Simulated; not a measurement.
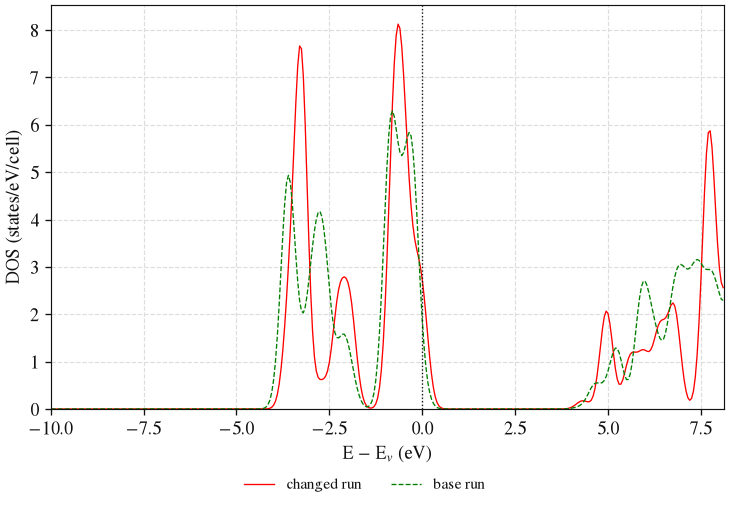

Densities of states of two runs on Li$_{3}$BrO, space group Pm-3m, 5 atoms in the cell, each from its own valence-band top, built from the levels of each run's k mesh with Gaussians 0.4 eV wide, which blur the band edges.

Input of the base run:

```
crystal:
  lattice:
    - [4.030253, 0.0, 0.0]
    - [0.0, 4.030253, 0.0]
    - [0.0, 0.0, 4.030253]
  atoms:
    - { symbol: Li, position: [0.5, 0.0, 0.0] }
    - { symbol: Li, position: [0.0, 0.5, 0.0] }
    - { symbol: Li, position: [0.0, 0.0, 0.5] }
    - { symbol: Br, position: [0.5, 0.5, 0.5] }
    - { symbol: O, position: [0.0, 0.0, 0.0] }
  symmetry: { tolerance: 0.0003 }
kpoints:
  mp_grid: { grid: [5, 5, 5], shift: [0, 0, 0] }
magnetization:
  spin_polarized: false
scf:
  occupations: { method: fermi_dirac }
hamiltonian:
  pseudopotentials: { kind: paw }
  xc: pbe
basis:
  ecutwfc: 420
output:
  forces: true
  stress: true
  eigenvalues: true
```

Run as:
```bash
dft run input.yaml --threads 1 --pin off --max-ram 2560MiB --backend cpu --events-out ev --progress --plain --runs-dir out
```

The second run changes kpoints.mp_grid.grid from [5, 5, 5] to [3, 3, 3].

**What does the change do to the electronic structure?**

The base run has a gap of 4.24 eV on its mesh; the changed run has a gap of 4.32 eV on its mesh. The coarser mesh has fewer levels, so its curve breaks up into taller, sparser peaks. The free energy rises by 3.6 meV an atom. The changed setting is too loose to trust, so the base run is the one to use.

Run times: of two timed runs behind this (inputs of 5 atoms), the shorter needed 0.51 s of wall time and the longer 0.74 s, on one thread (processor not recorded). The program was a development build.
